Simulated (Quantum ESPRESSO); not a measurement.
# The (110) face of fcc Sr (8-atom slab): surface electronic structure, part 2 of 7

Wanted: the bands by layer, the work function or ionisation potential, and valence spectra of the (110) face of fcc Sr (8-atom slab).

Quantum ESPRESSO 7.5; DFT, PBEsol, plane waves, ultrasoft GBRV pseudopotentials, scalar-relativistic.

So far, gap on the k-mesh (eV): step 2 (the crystal that the slab is cut from) 0.0538.

### Step 3. Relaxing the atoms

System of this step: Sr. The cell holds 8 atoms: 8 Sr. Its edges and angles: a = 6.085 Å, b = 4.303 Å, c = 28.059 Å, α = 90.0°, β = 90.0°, γ = 90.0°. It derives from Sr. How the cell was made: stoichiometric; both faces alike. Regions: L1, 1 atom (1 Sr); L2, 1 atom (1 Sr); L3, 1 atom (1 Sr); mid, 2 atoms (2 Sr); rest, 3 atoms (3 Sr). Vacuum lies along c.

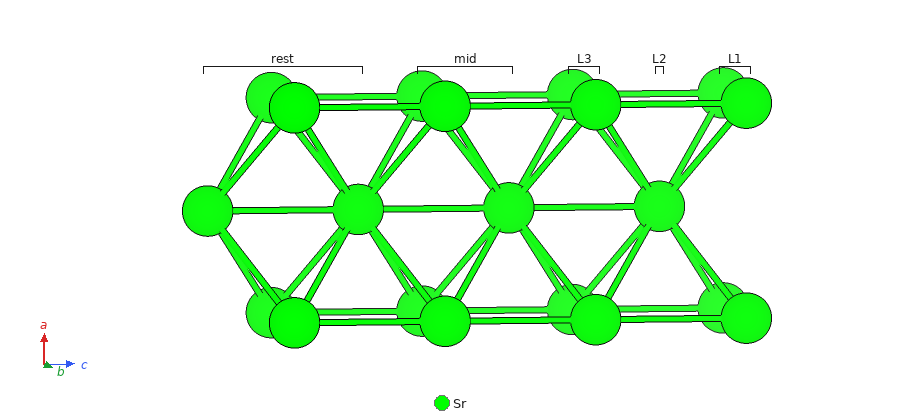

The cell of this step (strontium green). Some periodic images of atoms are drawn too.

The cut or typed positions aren't at rest, and spectra shift with geometry, so the relaxation comes first. 2 atoms are held to stand for the bulk.

Contents of relax.in:

```
&control
  calculation = 'relax'
  prefix = 'pes'
  outdir = './tmp'
  pseudo_dir = './pp'
  tprnfor = .true.
  nstep = 45
  forc_conv_thr = 0.00117
/
&system
  ibrav = 0
  nat = 8
  ntyp = 1
  ecutwfc = 40.0
  ecutrho = 200.0
  occupations = 'smearing'
  nbnd = 48
  smearing = 'fd'
  degauss = 0.00367
/
&electrons
  conv_thr = 4.8e-08
  mixing_beta = 0.3
  electron_maxstep = 120
  mixing_mode = 'local-TF'
/
&ions
/
ATOMIC_SPECIES
Sr 87.6200 sr_pbesol_v1.uspp.F.UPF
CELL_PARAMETERS angstrom
 6.084700000 0.000000000 0.000000000
 0.000000000 4.302532632 0.000000000
 0.000000000 0.000000000 28.058864210
ATOMIC_POSITIONS crystal
Sr 1.000000000 0.000000000 0.768344151
Sr 0.500000000 0.500000000 0.691674394
Sr 1.000000000 0.000000000 0.615004636
Sr 0.500000000 0.500000000 0.538334879 0 0 0
Sr 1.000000000 0.000000000 0.461665121 0 0 0
Sr 0.500000000 0.500000000 0.384995364
Sr 1.000000000 0.000000000 0.308325606
Sr 0.500000000 0.500000000 0.231655849
K_POINTS automatic
6 8 1 0 0 0
```

The run is started by

```console
$ OMP_NUM_THREADS=1 mpirun -n 4 pw.x -nk 4 -in relax.in > relax.out
```

What it wrote:

```text
[banner, memory and clock lines left out]
Program PWSCF v.7.5 starts

          URL

     Message from routine setup:
     using ibrav=0 with symmetry is DISCOURAGED, use correct ibrav instead

     G-vector sticks info

     bravais-lattice index     =            0
     lattice parameter (alat)  =      11.4984  a.u.
     unit-cell volume          =    4957.1268 (a.u.)^3
     number of atoms/cell      =            8
     number of atomic types    =            1
     number of electrons       =        80.00
     number of Kohn-Sham states=           48
     kinetic-energy cutoff     =      40.0000  Ry
     charge density cutoff     =     200.0000  Ry
     scf convergence threshold =      4.8E-08
     mixing beta               =       0.3000
     number of iterations used =            8  local-TF  mixing
     energy convergence thresh.=      1.0E-04
     force convergence thresh. =      1.2E-03
     Exchange-correlation= SLA  PW   PSX  PSC
                           (   1   4  10   8   0   0   0)
     nstep                     =           45

     celldm(1)=  11.498417  celldm(2)=   0.000000  celldm(3)=   0.000000
     celldm(4)=   0.000000  celldm(5)=   0.000000  celldm(6)=   0.000000

     crystal axes: (cart. coord. in units of alat)
               a(1) = (   1.000000   0.000000   0.000000 )
               a(2) = (   0.000000   0.707107   0.000000 )
               a(3) = (   0.000000   0.000000   4.611380 )

     reciprocal axes: (cart. coord. in units 2 pi/alat)
               b(1) = (  1.000000  0.000000  0.000000 )
               b(2) = (  0.000000  1.414214  0.000000 )
               b(3) = (  0.000000  0.000000  0.216855 )

     PseudoPot. # 1 for Sr read from file:
     ./pp/sr_pbesol_v1.uspp.F.UPF
     Pseudo is Ultrasoft + core correction, Zval = 10.0
     Generated by new atomic code, or converted to UPF format
     Using radial grid of  883 points,  6 beta functions with:
                l(1) =   0
                l(2) =   0
                l(3) =   1
                l(4) =   1
                l(5) =   2
                l(6) =   2
     Q(r) pseudized with  6 coefficients,  rinner =    1.400   1.400   1.400
                                                       1.400   1.400

     atomic species   valence    mass     pseudopotential
     Sr               10.00    87.62000     Sr( 1.00)

      8 Sym. Ops., with inversion, found ( 4 have fractional translation)

   Cartesian axes

     site n.     atom                  positions (alat units)
         1        Sr     tau(   1) = (   1.0000000   0.0000000   3.5431269  )
         2        Sr     tau(   2) = (   0.5000000   0.3535534   3.1895735  )
         3        Sr     tau(   3) = (   1.0000000   0.0000000   2.8360201  )
[...]
k = 0.3333-0.7071 0.0000 ( 21202 PWs)   bands (ev):

[...]
k =-0.5000 0.3536 0.0000 ( 21100 PWs)   bands (ev):

[...]
k =-0.5000 0.5303 0.0000 ( 21198 PWs)   bands (ev):

[...]
k =-0.5000-0.7071 0.0000 ( 21228 PWs)   bands (ev):

[...]
the Fermi energy is     2.0838 ev

!    total energy              =    -560.36297081 Ry
[...]
smearing contrib. (-TS)   =      -0.00726193 Ry
     internal energy E=F+TS    =    -560.35570889 Ry

     The total energy is F=E-TS. E is the sum of the following terms:
     one-electron contribution =   -1399.22291948 Ry
     hartree contribution      =     698.05345192 Ry
     xc contribution           =    -143.77514279 Ry
     ewald contribution        =     284.58890147 Ry

     convergence has been achieved in  11 iterations

[...]
Forces acting on atoms (cartesian axes, Ry/au):

[...]
atom    7 type  1   force =     0.00000000    0.00000000    0.00164908
     atom    8 type  1   force =     0.00000000    0.00000000    0.00238598

     Total force =     0.004977     Total SCF correction =     0.000085
     Energy error            =      5.1E-04 Ry
     Gradient error          =      2.4E-03 Ry/Bohr

     number of scf cycles    =   9
     number of bfgs steps    =   8

     energy             old  =    -560.3624611493 Ry
     energy             new  =    -560.3629708137 Ry

     CASE: energy            _new < energy            _old

     new trust radius        =       0.0960960734 bohr
     new conv_thr            =       0.0000000010 Ry

ATOMIC_POSITIONS (crystal)
[...]
Sr               0.5000000000        0.5000000000        0.5383348790    0   0   0
Sr               1.0000000000        0.0000000000        0.4616651210    0   0   0
[...]
Sr               1.0000000000        0.0000000000        0.3103513999
Sr               0.5000000000        0.5000000000        0.2377084659

     XML data file
     NEW-OLD atomic charge density approx. for the potential

     Check: negative core charge=   -0.000001

[...]
per-process dynamical memory:   259.3 Mb

     Self-consistent Calculation

[...]
total energy              =    -560.36320208 Ry
     estimated scf accuracy    <       0.00000001 Ry

     iteration # 10     ecut=    40.00 Ry     beta= 0.30
     Davidson diagonalization with overlap
     ethr =  1.33E-11,  avg # of iterations =  4.2

     negative rho (up, down):  5.181E-01 0.000E+00

     total energy              =    -560.36320206 Ry
     estimated scf accuracy    <          5.5E-09 Ry

     iteration # 11     ecut=    40.00 Ry     beta= 0.30
     Davidson diagonalization with overlap
     ethr =  6.86E-12,  avg # of iterations =  4.2

     negative rho (up, down):  5.181E-01 0.000E+00

     End of self-consistent calculation

          k = 0.0000 0.0000 0.0000 ( 21197 PWs)   bands (ev):

[...]
k = 0.0000 0.1768 0.0000 ( 21197 PWs)   bands (ev):

[...]
-17.1015 -17.1015 -17.0623 -17.0623 -16.9975 -16.9975 -16.5601 -16.5412
   -16.5239 -16.5025 -16.4893 -16.4730 -16.4714 -16.4710 -16.4533 -16.4524
   -16.4311 -16.4155 -16.4045 -16.4008 -16.3839 -16.3815 -16.
```

Run time: 34 min. Hardware: 4 MPI ranks of Arm Neoverse V1, shared host.

The run was cut off at its time limit.

(Continued in part 3 of 7.)

[Logs are printed without paths, hosts, clocks, repeated set-up lines and the standing remarks that a program may print on its own settings, such as how far it seeks lower states.]

[Hosts, paths, dates, database ids (printed as entryN), source tags and the programs' standing remarks are cut or masked in the printed files.]

[Maps of the electrostatic potential energy from the unnamed code leave out the sawtooth potential of an applied field or a dipole correction, so their vacuum need not be flat; work functions include it.]
